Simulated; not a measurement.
CH₄ClFMoO₃: molecular dynamics

The run: molecular dynamics of CH₄ClFMoO₃. Method and program: RKS BLYP/def2-SVP.

The geometry comes from this level: PBE0-D4/def2-TZVP. Figures and captions count atoms from 1; the log counts them from 0 in places.

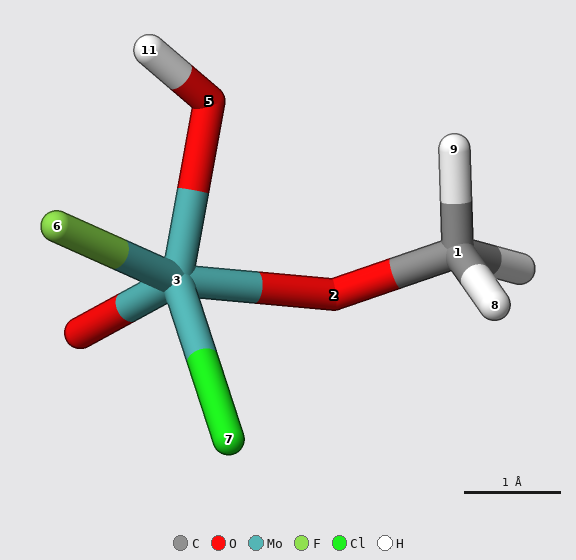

**Figure 1.** The structure as given in the input (stick view, seen at a tilt; atoms are numbered from 1 in the order of the input). Sticks mark near contacts.

## Input file
```yaml
crystal:
  periodic: [false, false, false]
  atoms:
    - {symbol: C, position_ang: [0.312096, -1.804231, -0.147358]}
    - {symbol: O, position_ang: [-0.511893, -0.804023, 0.377500]}
    - {symbol: Mo, position_ang: [-0.424967, 1.020416, 0.475552]}
    - {symbol: O, position_ang: [-1.956320, 1.394696, 0.972564]}
    - {symbol: O, position_ang: [-0.241495, 0.922422, -1.409807]}
    - {symbol: F, position_ang: [0.271917, 2.735335, 0.184747]}
    - {symbol: Cl, position_ang: [1.034670, 0.896988, 2.235407]}
    - {symbol: H, position_ang: [1.219169, -1.885181, 0.461343]}
    - {symbol: H, position_ang: [0.586497, -1.540264, -1.174205]}
    - {symbol: H, position_ang: [-0.228498, -2.751403, -0.134331]}
    - {symbol: H, position_ang: [0.004227, 1.758346, -1.820812]}
basis:
  gaussian: {orbitals: def2-SVP}
hamiltonian: {xc: {name: BLYP}}
md: {timestep: 1 fs, n_steps: 30, ensemble: nvt_langevin, temperature: 500, initial_velocities: maxwell_boltzmann, friction: 0.01, seed: 724}
```

Hardware: 4 threads of AMD EPYC, 15 GiB of memory available, shared host.

Launched with:
```bash
dft run in.yaml --threads 4 --pin off --events-out ev --progress --plain --max-ram 11315MiB
```

## Log
```
Functional definition: BLYP
  name "BLYP"
  cite "Becke, Phys. Rev. A 38, 3098 (1988) doi:10.1103/PhysRevA.38.3098"
  cite "Lee, Yang & Parr, Phys. Rev. B 37, 785 (1988) doi:10.1103/PhysRevB.37.785"
  parameter beta = 0.0042
  parameter a = 0.04918
  parameter b = 0.132
  parameter c = 0.2533
  parameter d = 0.349
  exchange = b88_x(beta = beta)
  correlation = lyp_c(a = a, b = b, c = c, d = d)
1465 factors; their error is unknown
mean field evaluation 1: about -24306.9912 eV, gradient 1.1e2 eV
mean field evaluation 2: about -23975.3692 eV, gradient 3.5e2 eV
mean field evaluation 4: about -24324.4861 eV, gradient 5.8e1 eV
mean field evaluation 8: about -24330.4072 eV, gradient 6.7e0 eV
mean field evaluation 16: about -24330.4457 eV, gradient 6.1e-2 eV
mean field -24330.44575254 eV, -894.1273896375 hartree, gradient 1.6e-5 eV, S^2 0.000000; 0 other end points of the search recorded, 0 dependent functions left out
the calculation of the forces begins
reference -24330.44618239 eV, -894.1274054340 hartree; 37, 37 occupied and 102, 102 virtual orbitals, 1465 factors
md step     0: t =     0.00 fs  T =   454.5 K  F+E_penalty+E_count = -24330.44575254 eV  E_kin = 0.646300 eV  (38 SCF iters)
these checks for a lower state are left out or cut short: starts, cluster_reference, orbital_swaps, neighbouring_geometries, increment
1465 factors; their error is unknown
mean field evaluation 32: about -24330.3262 eV, gradient 1.0e-5 eV
mean field -24330.32618325 eV, -894.1229955470 hartree, gradient 1.0e-5 eV, S^2 0.000000; 0 other end points of the search recorded, 0 dependent functions left out
the calculation of the forces begins
reference -24330.32661310 eV, -894.1230113437 hartree; 37, 37 occupied and 102, 102 virtual orbitals, 1465 factors
md step     1: t =     1.00 fs  T =   354.4 K  F+E_penalty+E_count = -24330.32618325 eV  E_kin = 0.503974 eV  (38 SCF iters)
[... from here on the SCF iterations and repeated set-up lines of each step are left out, up to the last step ...]
md step     2: t =     2.00 fs  T =   253.4 K  F+E_penalty+E_count = -24330.18322581 eV  E_kin = 0.360332 eV  (38 SCF iters)
md step     3: t =     3.00 fs  T =   236.5 K  F+E_penalty+E_count = -24330.19206495 eV  E_kin = 0.336228 eV  (38 SCF iters)
md step     4: t =     4.00 fs  T =   251.1 K  F+E_penalty+E_count = -24330.23186328 eV  E_kin = 0.357079 eV  (37 SCF iters)
md step     5: t =     5.00 fs  T =   269.2 K  F+E_penalty+E_count = -24330.24398847 eV  E_kin = 0.382722 eV  (38 SCF iters)
md step     6: t =     6.00 fs  T =   295.0 K  F+E_penalty+E_count = -24330.26316763 eV  E_kin = 0.419480 eV  (38 SCF iters)
md step     7: t =     7.00 fs  T =   298.9 K  F+E_penalty+E_count = -24330.27060905 eV  E_kin = 0.425046 eV  (38 SCF iters)
md step     8: t =     8.00 fs  T =   321.4 K  F+E_penalty+E_count = -24330.24296253 eV  E_kin = 0.456941 eV  (38 SCF iters)
md step     9: t =     9.00 fs  T =   326.7 K  F+E_penalty+E_count = -24330.21122198 eV  E_kin = 0.464575 eV  (38 SCF iters)
md step    10: t =    10.00 fs  T =   333.2 K  F+E_penalty+E_count = -24330.22106661 eV  E_kin = 0.473787 eV  (38 SCF iters)
md step    11: t =    11.00 fs  T =   370.2 K  F+E_penalty+E_count = -24330.25337137 eV  E_kin = 0.526425 eV  (38 SCF iters)
md step    12: t =    12.00 fs  T =   409.9 K  F+E_penalty+E_count = -24330.31346277 eV  E_kin = 0.582879 eV  (38 SCF iters)
md step    13: t =    13.00 fs  T =   375.3 K  F+E_penalty+E_count = -24330.30302389 eV  E_kin = 0.533619 eV  (38 SCF iters)
md step    14: t =    14.00 fs  T =   290.8 K  F+E_penalty+E_count = -24330.20268165 eV  E_kin = 0.413514 eV  (39 SCF iters)
md step    15: t =    15.00 fs  T =   238.0 K  F+E_penalty+E_count = -24330.12372487 eV  E_kin = 0.338334 eV  (40 SCF iters)
md step    16: t =    16.00 fs  T =   273.7 K  F+E_penalty+E_count = -24330.14665153 eV  E_kin = 0.389170 eV  (40 SCF iters)
md step    17: t =    17.00 fs  T =   362.6 K  F+E_penalty+E_count = -24330.25854599 eV  E_kin = 0.515579 eV  (39 SCF iters)
md step    18: t =    18.00 fs  T =   428.6 K  F+E_penalty+E_count = -24330.35222677 eV  E_kin = 0.609346 eV  (38 SCF iters)
md step    19: t =    19.00 fs  T =   379.6 K  F+E_penalty+E_count = -24330.29191366 eV  E_kin = 0.539805 eV  (40 SCF iters)
md step    20: t =    20.00 fs  T =   275.8 K  F+E_penalty+E_count = -24330.12585014 eV  E_kin = 0.392204 eV  (38 SCF iters)
md step    21: t =    21.00 fs  T =   281.1 K  F+E_penalty+E_count = -24330.13923300 eV  E_kin = 0.399651 eV  (38 SCF iters)
md step    22: t =    22.00 fs  T =   431.4 K  F+E_penalty+E_count = -24330.32703217 eV  E_kin = 0.613322 eV  (39 SCF iters)
md step    23: t =    23.00 fs  T =   484.3 K  F+E_penalty+E_count = -24330.36321458 eV  E_kin = 0.688656 eV  (39 SCF iters)
md step    24: t =    24.00 fs  T =   396.1 K  F+E_penalty+E_count = -24330.21380174 eV  E_kin = 0.563182 eV  (40 SCF iters)
md step    25: t =    25.00 fs  T =   355.5 K  F+E_penalty+E_count = -24330.07082118 eV  E_kin = 0.505434 eV  (39 SCF iters)
md step    26: t =    26.00 fs  T =   351.7 K  F+E_penalty+E_count = -24330.04102585 eV  E_kin = 0.500027 eV  (38 SCF iters)
md step    27: t =    27.00 fs  T =   398.5 K  F+E_penalty+E_count = -24330.10625528 eV  E_kin = 0.566647 eV  (37 SCF iters)
md step    28: t =    28.00 fs  T =   489.6 K  F+E_penalty+E_count = -24330.16208841 eV  E_kin = 0.696076 eV  (39 SCF iters)
md step    29: t =    29.00 fs  T =   464.8 K  F+E_penalty+E_count = -24330.10267701 eV  E_kin = 0.660854 eV  (39 SCF iters)
these checks for a lower state are left out or cut short: starts, cluster_reference, orbital_swaps, neighbouring_geometries, increment
1465 factors; their error is unknown
mean field -24329.97561018 eV, -894.1101122244 hartree, gradient 1.6e-5 eV, S^2 0.000000; 0 other end points of the search recorded, 0 dependent functions left out
the calculation of the forces begins
reference -24329.97604559 eV, -894.1101282253 hartree; 37, 37 occupied and 102, 102 virtual orbitals, 1465 factors
1465 factors; their error is unknown
mean field evaluation 288: about -24329.9756 eV, gradient 3.8e-4 eV
mean field -24329.97561018 eV, -894.1101122244 hartree, gradient 1.8e-5 eV, S^2 0.000000; 1 other end points of the search recorded, 0 dependent functions left out
the calculation of the forces begins
reference -24329.97604559 eV, -894.1101282253 hartree; 37, 37 occupied and 102, 102 virtual orbitals, 1465 factors
md step    30: t =    30.00 fs  T =   407.0 K  F+E_penalty+E_count = -24329.97561018 eV  E_kin = 0.578652 eV  (39 SCF iters)
```

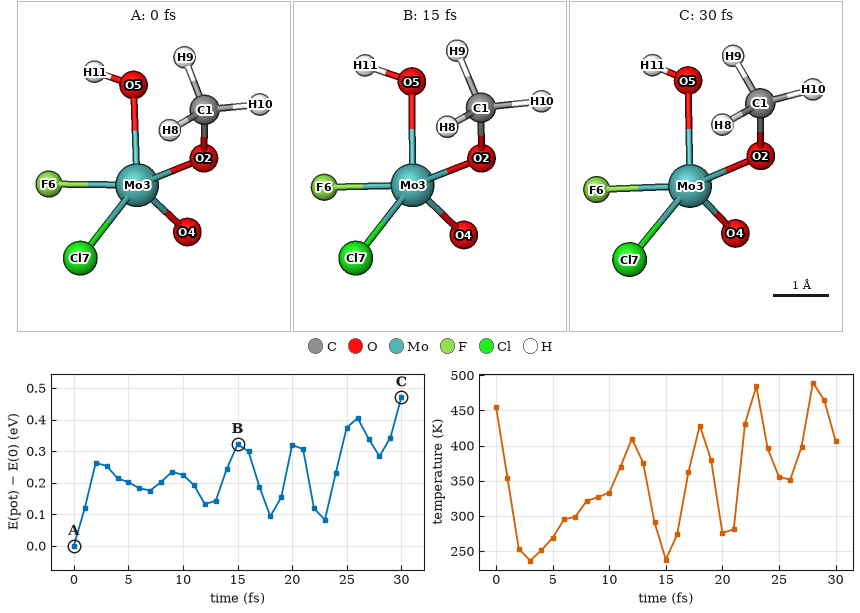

**Figure 2.** Frames of the molecular dynamics (ball-and-stick, seen at a tilt) above the curves, on which the letters mark them. The trajectory kept here has 31 frames over 30 fs. The temperature starts at 455 K, ranges from 236 to 490 K and averages 376 K over the second half. The potential energy ends 0.470 eV above its first value. After an unweighted best fit of the last frame on the first, the root-mean-square displacement is 0.13 Å.

```
Total energy: -24329.97604559 eV, -894.1101282253 hartree
Atom 0 at     0.289183    -1.895937    -0.373214 Å, force     1.922176     1.801541     2.310731 eV/Å
Atom 1 at    -0.557478    -0.900866     0.251059 Å, force     0.162961     0.666428     0.106245 eV/Å
Atom 2 at    -0.434441     1.037900     0.478167 Å, force     4.245855    -1.548823    -2.186913 eV/Å
Atom 3 at    -1.916086     1.507243     0.963065 Å, force    -3.334388     0.684723     0.968102 eV/Å
Atom 4 at    -0.173217     0.949471    -1.483031 Å, force    -0.992552    -2.607999     2.512239 eV/Å
Atom 5 at     0.373867     2.815204     0.383121 Å, force    -0.663000    -1.084533    -0.532126 eV/Å
Atom 6 at     1.015299     0.841923     2.276464 Å, force     0.059454    -0.311851     0.294328 eV/Å
Atom 7 at     1.264511    -2.059926     0.295034 Å, force    -1.721447     0.065009    -0.885284 eV/Å
Atom 8 at     0.662353    -1.470406    -1.289452 Å, force     0.311524     0.448420    -1.130372 eV/Å
Atom 9 at    -0.218895    -2.808838    -0.578863 Å, force    -0.917863    -1.221333     0.074601 eV/Å
Atom 10 at     0.072406     1.741029    -1.880903 Å, force     0.927281     3.108418    -1.531551 eV/Å
Dipole moment:     0.200931    -0.515925    -0.419392 e Å
```

## Trajectory as extended XYZ (Å, eV, eV/Å), 9 of the 31 frames kept, from step=0 to step=30
```
11
Properties=species:S:1:pos:R:3:forces:R:3 step=0 time_fs=0.0 energy=-24330.44575 temperature=454.5
C     0.3121   -1.8042   -0.1474   -0.0648  -0.1364   0.0265
O    -0.5119   -0.8040    0.3775   -0.4046  -0.8668   0.1205
Mo   -0.4250    1.0204    0.4756    1.2916   0.2526  -0.1554
O    -1.9563    1.3947    0.9726   -2.1856   0.5545   0.7063
O    -0.2415    0.9224   -1.4098   -0.1090  -0.7285  -0.6182
F     0.2719    2.7353    0.1847    0.2586   0.8238  -0.1329
Cl    1.0347    0.8970    2.2354    0.5828  -0.0597   0.7381
H     1.2192   -1.8852    0.4613    0.4982  -0.0820   0.2944
H     0.5865   -1.5403   -1.1742    0.1670   0.1024  -0.5438
H    -0.2285   -2.7514   -0.1343   -0.2336  -0.5630  -0.0240
H     0.0042    1.7583   -1.8208    0.1996   0.7031  -0.4116
11
Properties=species:S:1:pos:R:3:forces:R:3 step=4 time_fs=4.0 energy=-24330.23186 temperature=251.1
C     0.3045   -1.8038   -0.1718   -0.4468  -0.9721  -1.4676
O    -0.5265   -0.7814    0.3849    0.2920  -2.6431  -0.6749
Mo   -0.4147    1.0192    0.4749   -0.6538   1.1084   0.4530
O    -1.9700    1.4156    0.9731   -0.7732   0.1799   0.2836
O    -0.2447    0.9221   -1.4063    0.3747   0.3764  -1.2622
F     0.2761    2.7242    0.2118    0.5155   1.2288  -0.3051
Cl    1.0219    0.8883    2.2318    0.7863  -0.0949   0.9628
H     1.2277   -1.8807    0.4454   -0.0333  -0.0454  -0.0674
H     0.6194   -1.5330   -1.3047   -0.7336  -0.3978   2.1054
H    -0.2710   -2.8308   -0.1447    0.8649   1.6050  -0.1120
H     0.0875    1.7604   -1.8132   -0.1926  -0.3451   0.0842
11
Properties=species:S:1:pos:R:3:forces:R:3 step=8 time_fs=8.0 energy=-24330.24296 temperature=321.4
C     0.2937   -1.8052   -0.2101    0.4719   0.5722   2.9652
O    -0.5305   -0.7882    0.3796    0.1865  -1.9809  -0.6757
Mo   -0.4066    1.0192    0.4758   -2.5701   1.2297   0.5122
O    -1.9964    1.4394    0.9784    1.0005  -0.3381  -0.2418
O    -0.2476    0.9162   -1.4246    1.0806   1.7044  -1.3955
F     0.2860    2.7245    0.2402    0.5526   1.1895  -0.4290
Cl    1.0153    0.8787    2.2317    0.8541  -0.1393   1.0486
H     1.2163   -1.9068    0.4308   -0.2884   0.0484  -0.3135
H     0.5729   -1.5691   -1.1916    0.4589   0.7733  -2.1635
H    -0.2339   -2.7243   -0.1674   -0.8795  -1.4609  -0.0359
H     0.1597    1.7698   -1.8363   -0.8671  -1.5984   0.7289
11
Properties=species:S:1:pos:R:3:forces:R:3 step=11 time_fs=11.0 energy=-24330.25337 temperature=370.2
C     0.2907   -1.8094   -0.2237   -0.7810  -0.0686   1.0424
O    -0.5291   -0.8120    0.3674    0.0065  -0.6396  -0.3441
Mo   -0.4020    1.0210    0.4780   -3.5176   0.8151   0.2407
O    -2.0120    1.4620    0.9850    2.0207  -0.6970  -0.5601
O    -0.2405    0.9246   -1.4476   -1.2014  -2.7882   1.4677
F     0.2994    2.7303    0.2638    0.4534   0.9156  -0.4973
Cl    1.0107    0.8733    2.2334    0.8404  -0.1805   1.0596
H     1.1727   -1.9366    0.3926    0.8732  -0.0835   0.4781
H     0.5752   -1.5390   -1.2244    0.1993   0.4093  -1.1395
H    -0.2718   -2.7380   -0.1992   -0.3242  -0.7051  -0.2060
H     0.1467    1.6818   -1.7935    1.4308   3.0225  -1.5415
11
Properties=species:S:1:pos:R:3:forces:R:3 step=15 time_fs=15.0 energy=-24330.12373 temperature=238.0
C     0.2808   -1.8092   -0.2410   -0.2200  -1.7649  -1.7717
O    -0.5301   -0.8480    0.3491   -0.1200   0.6212   0.0220
Mo   -0.4020    1.0238    0.4815   -3.4243   0.6191  -0.3722
O    -2.0142    1.4854    0.9917    2.3428  -0.9126  -0.6868
O    -0.2324    0.9238   -1.4696    1.1319   1.8988  -0.1625
F     0.3171    2.7463    0.2928    0.2301   0.4242  -0.4815
Cl    1.0092    0.8674    2.2379    0.7475  -0.2326   0.9854
H     1.2041   -1.9892    0.3711   -0.1885   0.1027  -0.1516
H     0.6125   -1.4647   -1.3511   -0.6936  -0.6449   1.9936
H    -0.3453   -2.8211   -0.2743    1.1994   1.5865  -0.1847
H     0.2192    1.7666   -1.8726   -1.0054  -1.6976   0.8101
11
Properties=species:S:1:pos:R:3:forces:R:3 step=19 time_fs=19.0 energy=-24330.29191 temperature=379.6
C     0.2776   -1.8277   -0.2742    1.7354  -0.1094   1.6550
O    -0.5286   -0.8750    0.3244   -0.5335   1.6061   0.6080
Mo   -0.4099    1.0267    0.4835   -2.0999   0.2992  -1.1208
O    -1.9979    1.4999    0.9873    1.6770  -0.8125  -0.4970
O    -0.2204    0.9387   -1.4928   -0.2700  -0.5570   1.4986
F     0.3353    2.7707    0.3150   -0.1069  -0.2651  -0.4490
Cl    1.0096    0.8607    2.2416    0.5825  -0.2564   0.8448
H     1.2376   -2.0365    0.3539   -1.0558   0.3229  -0.6309
H     0.5726   -1.4713   -1.2383    0.5124   0.4177  -1.4184
H    -0.2676   -2.7380   -0.3608   -0.7475  -1.4195  -0.1660
H     0.2024    1.7054   -1.8940    0.3063   0.7739  -0.3243
11
Properties=species:S:1:pos:R:3:forces:R:3 step=22 time_fs=22.0 energy=-24330.32703 temperature=431.4
C     0.2874   -1.8499   -0.2911    0.0330   0.6258   0.5060
O    -0.5345   -0.8844    0.3083   -0.4377   1.4762   0.5872
Mo   -0.4160    1.0297    0.4832   -0.8098   0.0326  -1.5360
O    -1.9802    1.5062    0.9815    0.8171  -0.5868  -0.2580
O    -0.2071    0.9461   -1.5004   -0.5864  -1.0647   1.9247
F     0.3474    2.7879    0.3329   -0.3020  -0.6332  -0.4302
Cl    1.0086    0.8539    2.2487    0.4606  -0.2534   0.7264
H     1.1920   -2.0270    0.3021    0.4060  -0.1008   0.3801
H     0.5710   -1.4564   -1.2483    0.5299   0.3631  -1.3215
H    -0.2585   -2.7605   -0.4349   -0.6664  -1.1473  -0.0185
H     0.1878    1.7020   -1.9222    0.5557   1.2886  -0.5603
11
Properties=species:S:1:pos:R:3:forces:R:3 step=26 time_fs=26.0 energy=-24330.04103 temperature=351.7
C     0.2955   -1.8753   -0.3166   -1.0525   0.1767  -2.6011
O    -0.5477   -0.8928    0.2837    0.0340   0.7755   0.2067
Mo   -0.4258    1.0332    0.4807    1.7135  -0.5294  -1.9513
O    -1.9455    1.5067    0.9718   -1.2104   0.0092   0.3221
O    -0.1917    0.9387   -1.4961    0.7754   2.0476   0.1491
F     0.3632    2.8052    0.3610   -0.5077  -0.9365  -0.4666
Cl    1.0100    0.8457    2.2613    0.2777  -0.2760   0.5290
H     1.1999   -2.0193    0.2892    0.2526  -0.2641   0.2931
H     0.6380   -1.3866   -1.3746   -0.5765  -1.1406   1.8183
H    -0.3087   -2.8903   -0.5242    1.1481   1.8888   0.5413
H     0.1848    1.7877   -1.9653   -0.8543  -1.7512   1.1595
11
Properties=species:S:1:pos:R:3:forces:R:3 step=30 time_fs=30.0 energy=-24329.97561 temperature=407.0
C     0.2892   -1.8959   -0.3732    1.9222   1.8015   2.3107
O    -0.5575   -0.9009    0.2511    0.1630   0.6664   0.1062
Mo   -0.4344    1.0379    0.4782    4.2459  -1.5488  -2.1869
O    -1.9161    1.5072    0.9631   -3.3344   0.6847   0.9681
O    -0.1732    0.9495   -1.4830   -0.9926  -2.6080   2.5122
F     0.3739    2.8152    0.3831   -0.6630  -1.0845  -0.5321
Cl    1.0153    0.8419    2.2765    0.0595  -0.3119   0.2943
H     1.2645   -2.0599    0.2950   -1.7214   0.0650  -0.8853
H     0.6624   -1.4704   -1.2895    0.3115   0.4484  -1.1304
H    -0.2189   -2.8088   -0.5789   -0.9179  -1.2213   0.0746
H     0.0724    1.7410   -1.8809    0.9273   3.1084  -1.5316
```

## Results in brief

| quantity | value |
| --- | --- |
| outcome | finished |
| mean temperature over the second half | 376 K |
| trajectory | 30 steps, 30 fs |
| ensemble | nvt_langevin |
| temperature in the input | 500 K |
| time step | 1 fs |
| potential energy (last step) | −24329.9760 eV |
| SCF solution under orbital rotations (last step) | stable |
| largest force (length of the vector) (last step) | 5.021 eV/Å |
| dipole moment (last step) | 3.34 D |
| wall time | 26 s (CPU time 96 s) |
| peak memory | 0.64 GiB |

## Remarks

So short a trajectory is not equilibrated. The logged temperature at the start can lie below the typed one, since it is counted over all degrees of freedom.
